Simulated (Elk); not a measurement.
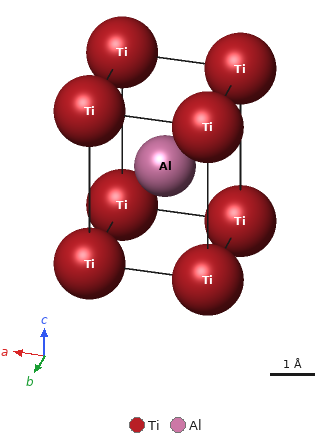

*The structure as given in the input (spheres-only view of the cell of the calculation, seen at an oblique angle).*

TiAl: single-point calculation

- system: TiAl (P4/mmm, 2 atoms in the cell)
- method: DFT, PBEsol, all-electron APW+lo, Dirac cores, scalar-relativistic bands; ground state, no spin polarisation (Elk 11.2.3 (patched build))

The structure derives from an entry of the Crystallography Open Database.

### Input (elk.in)
```
tasks
  0

xctype
  22

rgkmax
  7.5

gmaxvr
  14.0

lmaxapw
  9

lmaxo
  7

lmaxi
  2

nrmtscf
  1.5

lradstp
  4

nempty
  5

epspot
  1e-06

epsengy
  0.0001

maxscl
  150

swidth
  0.001

sppath
  './'

avec
  5.36171993340 0.00000000000 0.00000000000
  0.00000000000 5.36171993340 0.00000000000
  0.00000000000 0.00000000000 7.67058731247

atoms
  2
  'Ti.in'
  1
  0.000000000000 0.000000000000 0.000000000000   0.000 0.000 0.000
  'Al.in'
  1
  0.500000000000 0.500000000000 0.500000000000   0.000 0.000 0.000

ngridk
  10 10 8
```

Run on 1 thread of Arm Neoverse V1, 24 GiB of memory available, shared host.

Launched with:
```bash
OMP_NUM_THREADS=1 elk
```

### Standard output
```
┌─────────────────────────────────┐
│ Elk code version 11.2.3 started │
└─────────────────────────────────┘

Info(readinput): the functional depends on the density's gradient
 twice the muffin-tin radial points are taken where nrmtscf is not given

┌──────────────────┐
│ Current task : 0 │
└──────────────────┘

Warning(gndstate): core states of species 2 leak from the muffin-tin :   0.4865849242E-03

┌──────────────────┐
│ Elk code stopped │
└──────────────────┘
```

### INFO.OUT (set-up, first and last loops)
```
┌─────────────────────────┐
│ Elk code version 11.2.3 │
└─────────────────────────┘

All units are atomic (Hartree, Bohr, etc.)

┌─────────────────────────────────────────────────┐
│ Ground-state run starting from atomic densities │
└─────────────────────────────────────────────────┘

Lattice vectors :
   5.361719933       0.000000000       0.000000000
   0.000000000       5.361719933       0.000000000
   0.000000000       0.000000000       7.670587312

Reciprocal lattice vectors :
   1.171860035       0.000000000       0.000000000
   0.000000000       1.171860035       0.000000000
   0.000000000       0.000000000      0.8191270174

Unit cell volume      :    220.5143558
Brillouin zone volume :    1.124871043

Muffin-tin inner radius fraction :   0.1000000000E-01

Nuclei treated as point charges

Species : 1 (Ti)
 parameters loaded from : Ti.in
 name : titanium
 nuclear charge    :   -22.00000000
 electronic charge :    22.00000000
 atomic mass :    87256.20317
 muffin-tin radius :    2.400000000
 number of radial points in muffin-tin :    749
 inner part over the whole radius :   0.9996288053E-02
 number on inner part of muffin-tin    :    533
 approximate nuclear radius :   0.6805665174E-04
 number of mesh points to nuclear radius :    258
 atomic positions (lattice), magnetic fields (Cartesian) :
  1 :   0.00000000  0.00000000  0.00000000    0.00000000  0.00000000  0.00000000

Species : 2 (Al)
 parameters loaded from : Al.in
 name : aluminium
 nuclear charge    :   -13.00000000
 electronic charge :    13.00000000
 atomic mass :    49184.33496
 muffin-tin radius :    2.200000000
 number of radial points in muffin-tin :    597
 inner part over the whole radius :   0.9988253821E-02
 number on inner part of muffin-tin    :    421
 approximate nuclear radius :   0.5839653600E-04
 number of mesh points to nuclear radius :    194
 atomic positions (lattice), magnetic fields (Cartesian) :
  1 :   0.50000000  0.50000000  0.50000000    0.00000000  0.00000000  0.00000000

Total number of atoms per unit cell :    2
Total muffin-tin volume :    102.5080739
 ratio of muffin-tin to unit cell volume :   0.4648589590

Spin treatment :
 spin-unpolarised

Number of Bravais lattice symmetries :   16
Number of crystal symmetries         :   16
Crystal has inversion symmetry
Real symmetric eigensolver will be used

k-point grid :     10    10     8
k-point offset :    0.000000000       0.000000000       0.000000000
k-point set is reduced with full crystal symmetry group
Total number of k-points :      105

Muffin-tin radius times maximum |G+k| :    7.500000000
 using average radius
Maximum |G+k| for APW functions       :    3.260869565
Maximum (1/2)|G+k|²                   :    5.316635161
Maximum |G| for potential and density :    14.00000000
Constant for pseudocharge density :    8
 order of it for each species :   15  15
 order of it for pair densities of each species (exact exchange by exxq0 0: 16) :   12  10
Radial integration step length :    4

G-vector grid sizes :     24    24    35
Number of G-vectors :    10183

Maximum angular momentum used for
 APW functions            :    9
 outer part of muffin-tin :    7
 inner part of muffin-tin :    2

Total nuclear charge    :   -35.00000000
Total core charge       :    14.00000000
Total valence charge    :    21.00000000
Total excess charge     :    0.000000000
Total electronic charge :    35.00000000

Effective Wigner radius, rₛ :    1.145759336

Number of empty states         :     10
Total number of valence states :     21
Total number of core states    :     14

Third-order local-orbitals added for an l without core states : T
Total number of local-orbitals :     38

Exchange-correlation functional :     22     0     0
 PBEsol, Phys. Rev. Lett. 100, 136406 (2008)
 gradient requirement :    1
 generalised gradient approximation (GGA)

Smearing type :    3
 Fermi-Dirac
Smearing width :   0.1000000000E-02
Effective electronic temperature (K) :    315.7750248

Mixing type :    3
 Broyden mixing, J. Phys. A: Math. Gen. 17, L317 (1984)

Kohn-Sham potential initialised from atomic data

┌──────────────────────────────┐
│ Self-consistent loop started │
└──────────────────────────────┘

┌─────────────────┐
│ Loop number : 1 │
└─────────────────┘

Energies :
 Fermi                       :     0.21507985291064
 sum of occupied eigenvalues :     -628.04500015693
 electron kinetic            :      1102.1185115668
 core electron kinetic       :      972.50004968280
 Coulomb                     :     -2138.3513457467
 Coulomb potential           :     -1653.1415978453
 nuclear-nuclear             :     -190.40399547108
 electron-nuclear            :     -2248.2613156551
 Hartree                     :      300.31396537944
 Madelung                    :     -1311.7805468241
 xc potential                :     -77.021913878407
 exchange                    :     -57.589145844997
 correlation                 :     -1.6838282621180
 electron entropic           :    -0.13228385300944E-03
 total energy                :     -1095.5059405709

Charges :
 core                        :    14.00000000
 valence                     :    21.00000000
 interstitial                :    3.429235635
 muffin-tins (core leakage)
  species : 1 (Ti)
   atom 1                    :    20.28502810     ( -0.7573251946E-06)
  species : 2 (Al)
   atom 1                    :    11.28573626     (  0.5116509127E-03)
 total in muffin-tins        :    31.57076437
 total calculated charge     :    34.99942216
 total charge                :    35.00000000
 error                       :   0.5778396302E-03

[... loops left out ...]

┌──────────────────┐
│ Loop number : 14 │
└──────────────────┘

Energies :
 Fermi                       :     0.28091574828521
 sum of occupied eigenvalues :     -626.59450555698
 electron kinetic            :      1103.5812733748
 core electron kinetic       :      972.46201115633
 Coulomb                     :     -2139.4391827860
 Coulomb potential           :     -1652.5685187914
 nuclear-nuclear             :     -190.40399547108
 electron-nuclear            :     -2251.0456065400
 Hartree                     :      302.01041922503
 Madelung                    :     -1313.1549233903
 xc potential                :     -77.607260140323
 exchange                    :     -57.704145998865
 correlation                 :     -1.6844677986737
 electron entropic           :    -0.20295706973761E-03
 total energy                :     -1095.2467261659

Charges :
 core                        :    14.00000000
 valence                     :    21.00000000
 interstitial                :    3.332737593
 muffin-tins (core leakage)
  species : 1 (Ti)
   atom 1                    :    20.37926771     ( -0.7573457417E-06)
  species : 2 (Al)
   atom 1                    :    11.28799470     (  0.4865849242E-03)
 total in muffin-tins        :    31.66726241
 total calculated charge     :    34.99955308
 total charge                :    35.00000000
 error                       :   0.4469232332E-03

┌──────────────────────────────┐
│ Self-consistent loop stopped │
└──────────────────────────────┘

Warning : core states of species 2 leak from the muffin-tin :   0.4865849242E-03

Wrote STATE.OUT
```

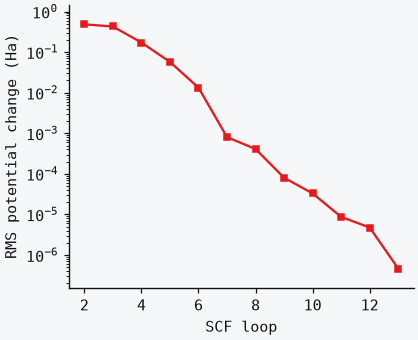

*Convergence of the self-consistent field: RMS potential change against the SCF loop.*

The residual falls at every step.

### Summary

```json
{"quantity": "outcome", "value": "converged"}
{"quantity": "space group (tolerance 0.01 Å)", "value": "P4/mmm (123)"}
{"quantity": "total energy", "value": "−1095.246726 hartree"}
{"quantity": "Fermi energy", "value": "0.280916 hartree"}
{"quantity": "wall time", "value": "20 s"}
{"quantity": "peak memory", "value": "0.06 GiB"}
```

### Notes

Warnings of the run: core states of species 2 leak from the muffin-tin.
